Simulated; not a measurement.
# V_Br (site 2) in SrBr2 (Pnma), charge 0, part 2 of 2

Aim: the structure, spin and electronic states of V_Br (site 2) in SrBr2 (Pnma) with charge 0. The model is a cell of 72 host atoms with 1 Br taken out.

Plane-wave PAW DFT, PBEsol; relaxation and single points of a defect supercell.

So far: The starting structure; Relaxation, PBEsol.

### Step 3. Single point

Level of this step: plane-wave PAW DFT, PBEsol; single point of a neutral defect supercell on the structure relaxed with PBEsol; PAW set soft_1.

Defect states can disperse in a cell of this size, so the energy is taken again at a 2×2×2 shifted mesh, on the relaxed structure. This run also reports how far each state near the gap is spread, and the spin density at the nuclei.

The sampling is now a 2×2×2 shifted mesh.

Input file q0_M1.point/input.yaml:

```yaml
crystal:
  checkpoint: "../q0_M1.relax.run"
  host: checkpoint
basis:
  ecutwfc: 420
  xc_grid: 2
hamiltonian:
  xc: pbesol
  pseudopotentials: { kind: paw, paw: { folder: soft_1 }, xc_functional: pbe }
kpoints:
  mp_grid: { grid: [2, 2, 2], shift: [0.5, 0.5, 0.5] }
magnetization:
  spin_polarized: true
  initial_magnetization: 1
  spin_locking: { lock_magnetization: hard }
scf:
  occupations: { method: fermi_dirac, width: 0.01 }
  max_iter: 80
output:
  forces: true
  eigenvalues: true
  charged_corrections:
    epsilon: [3.26, 3.26, 3.29]
    static_epsilon: [6.43, 6.55, 6.35]
    defect_position: [0.390456, 0.583333, 0.308811]
  eigenstates: { localisation: true }
  populations: true
  efg: {}
checkpoint:
  read: "../q0_M1.relax.run"
  write: "../q0_M1.point.run"
  compress: false
  write_wavefunctions: false
  write_every: 100000
```

Launch:

```console
> dft run input.yaml --threads 4 --pin off --max-ram 15073MiB --backend cpu --events-out ev --progress --plain --runs-dir out
```

Numbers of over 12 decimals in the logs are rounded to 6 here.

Output:

```text
[...]
crystal.checkpoint: the structure is that of <dir>, a `relax` run, at its step 4: its result, under pbesol at a charge of 0 e; 71 atoms read, 0 with a starting moment; crystal.structure_sha256 for this input is
Sr: output.efg is read without spin–orbit coupling, which moves field gradients at and beside such atoms by some per cent and up to a factor of two; PAW files take it under magnetization.noncollinear and magnetization.spin_orbit
[...]
Crystal: 71 atoms, lattice volume = 2431.172 Å³
Basis set: ecut = 420 eV, 47533 PW (Γ), exchange–correlation on 160×192×216 points (8 copies of the dense FFT grid, shifted against one another)
Bands: 356, of which v1, the nominal top of the filled ones, is band 285 counted from 1 (284 counted from 0)
Symmetry: 1 space group operations
[...]
k-points: 4 of 8 (time reversal used)
[...]
Starting moments: Σ|m| = 1 μB on 71 of 71 sites; this step starts from the density that it was given
[...]
SCF iter   4: F=-212578.704082 eV  HF=-212578.704082 eV  |F-HF|=1.51e-9  |Δ(HF+E_count)|=   7.10e-9  Δρ=2.67e-7 (↑2.18e-7 ↓2.67e-7)  dr2=9.47e-9  dr2_m=1.91e-10  M=1.000 μB ∫|m|=1.019 μB  ethr=1.76e-11  ⟨swp⟩=11.2  Hψ=12947  notcnv=0
SCF 1 converged in 4 iterations: F = -212578.704082 eV  dr2 = 9.47e-9
[...]
SCF converged after 4 iterations
Magnetization: 1.0000 μB (285.0000 up, 284.0000 down)
Absolute magnetization: 1.0175 μB (∫|ρ↑−ρ↓|, with the PAW one-centre terms)
[...]
Per-site moments (μB) at R_I (Å): [(8.974964093405173e-5, 1.255775), (0.000573807, 1.254272), (0.000277778, 1.255694), [... 68 left out ...]
Free energy (F): -212578.704082 eV
[...]
Internal energy: -212578.704082 eV  (E = F + TS)
E sigma→0 (E₀):  -212578.704082 eV
Fermi energy:    6.638814 (↑ 6.907829, ↓ 4.859608) eV
[...]
--- Forces (eV/Å), atoms counted from 1 ---
  atom   1  Sr    -0.00314277    -0.00233654     0.00327982
  atom   2  Sr     0.00022744     0.00262112    -0.00067215
  [... 23 atoms left out ...]
  atom  26  Sr     0.00376937     0.00297798    -0.00164688
  atom  27  Sr     0.00130720     0.00879150     0.00825324
  atom  28  Sr    -0.00770263     0.00325025    -0.00071528
  atom  29  Br     0.00651129    -0.00818078    -0.00726856
  atom  30  Br    -0.00524694    -0.00412380     0.00159676
  [... 4 atoms left out ...]
  atom  35  Br     0.00329037    -0.00249587    -0.00640905
  [... 11 atoms left out ...]
  atom  47  Br    -0.00155712    -0.00192950     0.00374800
  [... 2 atoms left out ...]
  atom  50  Sr     0.00172506    -0.00814759     0.00276568
  [... 2 atoms left out ...]
  atom  53  Br     0.00266044     0.00666224    -0.00485183
  atom  54  Br    -0.00630945    -0.00058648     0.00459365
  [... 17 atoms left out ...]
  max |Σ_I F_I| component: 7.69e-5 eV/Å
--- PAW observables at the nuclei: V_zz in 10²¹ V/m², potentials from the cell's mean, atoms counted from 1 ---
  [... 50 lines on atoms farther from the defect left out ...]
  atom  26  Sr V_zz =    +3.457128   η = 0.1922   by run symmetry: allowed
            electrostatic potential = -5505.514568 V   contact ρ = 413723.860853 e/Å³   contact ρ_s (e/Å³): all electrons +0.899299, valence +0.893398
  atom  27  Sr V_zz =    +2.111162   η = 0.8455   by run symmetry: allowed
[...]
atom  28  Sr V_zz =    +3.322957   η = 0.0676   by run symmetry: allowed
[...]
atom  29  Br V_zz =    +3.716792   η = 0.3948   by run symmetry: allowed
[...]
atom  30  Br V_zz =    -4.569987   η = 0.3006   by run symmetry: allowed
[...]
atom  35  Br V_zz =    -5.227650   η = 0.4061   by run symmetry: allowed
[...]
atom  47  Br V_zz =    -5.067356   η = 0.2854   by run symmetry: allowed
[...]
atom  50  Sr V_zz =    +2.146912   η = 0.8537   by run symmetry: allowed
[...]
atom  53  Br V_zz =    +3.705035   η = 0.3972   by run symmetry: allowed
[...]
atom  54  Br V_zz =    -4.565866   η = 0.2978   by run symmetry: allowed
[...]
--- Band table (eV; the first three rows and the last of 8) ---
[...]
[... further k-points left out ...]
--- Löwdin populations: 71 sites ---
  site symbol       q [e]    m [muB]
     0     Sr      8.4079     0.0009
     1     Sr      8.4075     0.0009
  [... 23 atoms left out ...]
    25     Sr      8.4747     0.1006
    26     Sr      8.4884     0.1179
    27     Sr      8.4771     0.1074
    28     Br      7.6801     0.0081
    29     Br      7.6833     0.0103
  [... 4 atoms left out ...]
    34     Br      7.6840     0.0114
  [... 11 atoms left out ...]
    46     Br      7.6829     0.0033
  [... 2 atoms left out ...]
    49     Sr      8.4883     0.1179
  [... 2 atoms left out ...]
    52     Br      7.6801     0.0081
    53     Br      7.6833     0.0103
  [... 17 atoms left out ...]
  spilling = 0.010418 (of n_electrons = 569.000000)
```

It took 12 min on 4 threads of Arm Neoverse V2, shared host; peak memory 13 GiB; 46 min of CPU time.

Under PBEsol at a 2×2×2 shifted mesh the largest force component on this structure is 0.01 eV/Å.

From eigenstates.tsv, first k-point; energies on the run's zero. The participation number counts the atoms that a state is spread over, of 71; bands count from 0.

```csv
spin,band,energy (eV),occupation,participation,largest share on,share
down,278,2.533,1.00,33.1,Br33,0.06
down,279,2.541,1.00,35.4,Br19,0.06
down,280,2.553,1.00,35.7,Br59,0.07
down,281,2.560,1.00,30.8,Br12,0.09
down,282,2.572,1.00,32.7,Br33,0.08
down,283,2.634,1.00,41.4,Br59,0.05
down,284,7.087,0.00,11.7,Sr50,0.15
down,285,7.690,0.00,64.5,Sr27,0.03
down,286,7.767,0.00,59.1,Sr26,0.03
down,287,7.804,0.00,56.4,Sr26,0.04
down,288,7.845,0.00,57.4,Sr27,0.04
up,279,2.539,1.00,35.3,Br9,0.06
up,280,2.552,1.00,35.7,Br59,0.07
up,281,2.558,1.00,31.0,Br12,0.09
up,282,2.571,1.00,32.7,Br33,0.08
up,283,2.632,1.00,41.3,Br59,0.05
up,284,6.192,1.00,7.9,Sr27,0.19
up,285,7.622,0.00,61.1,Sr27,0.04
up,286,7.712,0.00,37.0,Sr27,0.08
up,287,7.760,0.00,41.5,Sr26,0.07
up,288,7.804,0.00,56.1,Sr27,0.04
up,289,7.849,0.00,52.4,Sr27,0.05
```

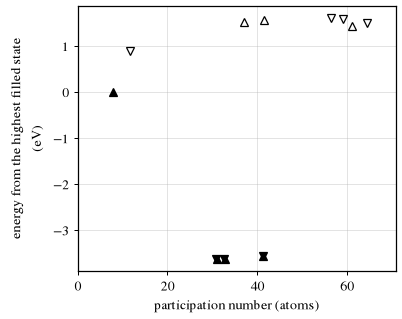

States next to the filling edge at the first k-point: energy against spread. Filled marks are occupied, open marks empty; triangles up and down are the spins.

Under PBEsol at the first k-point of a 2×2×2 shifted mesh, the highest filled state is spin up, spread over 8 of 71 atoms, and the lowest empty one, 0.90 eV above it, is spin down, spread over 12 of 71 atoms.

Löwdin populations of the atoms near the centre, and their excess over far atoms of the same element, which can also hold differences between inequivalent host sites (the log counts sites from 0):

```csv
atom,distance from the centre (Å),electrons,excess
Sr28,3.06,8.477,0.070
Sr50,3.09,8.488,0.081
Sr27,3.09,8.488,0.081
Sr26,3.12,8.475,0.067
Br54,3.74,7.683,0.004
Br30,3.74,7.683,0.004
Br53,3.82,7.680,0.001
Br29,3.83,7.680,0.001
```

The atoms' spheres hold 0.18 of the 1 μB, none over 0.04 μB.

Contact couplings A = (2/3) μ0 ge μB gN μN ρs / (2S h), for each element's most abundant magnetic isotope:

```csv
atom,isotope,distance from the centre (Å),contact spin density (e/Å³),A (MHz)
Br35,79Br,3.83,0.465,77.5
Br30,79Br,3.74,0.436,72.6
Br54,79Br,3.74,0.435,72.5
Br53,79Br,3.82,0.428,71.2
Br29,79Br,3.83,0.427,71.2
Br47,79Br,3.83,0.317,52.8
Sr27,87Sr,3.09,1.38,-39.6
Sr50,87Sr,3.09,1.37,-39.5
Sr28,87Sr,3.06,1.19,-34.2
Br56,79Br,4.05,0.198,33.0
```

From the caveats of place-levels on the PBEsol run of this state at a 2×2×2 shifted mesh, each cut to its opening words:

- charge 0 (1 μB): flagged: stability check not made

### Step 4. Summary of results

```yaml
charge: 0
total_moment: 1.00 μB, locked in the input
energy_gained_in_the_first_finished_relaxation_of_this_state_as_set_up: 0.31 eV, from the randomly displaced start
largest_displacement_from_the_ideal_sites: 0.07 Å
atoms_nearest_to_the_centre: Sr 3.06, Sr 3.09, Sr 3.09, Sr 3.12, Br 3.74, Br 3.74 Å
highest_filled_state_at_the_first_k_point: spin up, spread over 8 of 71 atoms
lowest_empty_state_at_the_first_k_point: 0.90 eV above it, spin down, spread over 12 of 71 atoms
largest_contact_hyperfine_coupling: 77 MHz (79Br, Br35)
```

**Reading.** At charge 0 the cell relaxes by 0.31 eV from its start (a figure that depends in part on that start) in its first finished relaxation; after the last one (PBEsol) atoms stand up to 0.07 Å from the ideal sites; at the first k-point the highest filled state is spread over 8 of 71 atoms and the lowest empty one lies 0.90 eV above it. place-levels (PBEsol) holds charge 0 at 1 μB, and puts (+1/0) at 3.64 eV and (0/−1) at 4.26 eV above the valence top, with a gap of 4.42 eV. The energy fell by 0.310 eV from the randomly displaced start; against the sites as typed, Sr28 ends farthest off, by 0.07 Å, once the mean shift is taken out. Keep in mind: PBEsol makes the gap too small and tends to spread out bound carriers.

[Logs are printed without paths, hosts, clocks, repeated set-up lines and the standing remarks that a program may print on its own settings, such as how far it seeks lower states.]

[Hosts, paths, dates, database ids (printed as entryN), source tags and the programs' standing remarks are cut or masked in the printed files.]

[A defect's name tells the site on which it was built; relaxed atoms can leave that site.]

[For some hosts the program warned that the k-mesh of the response run may be too coarse for force constants and the static dielectric constant; such warnings are not shown here.]
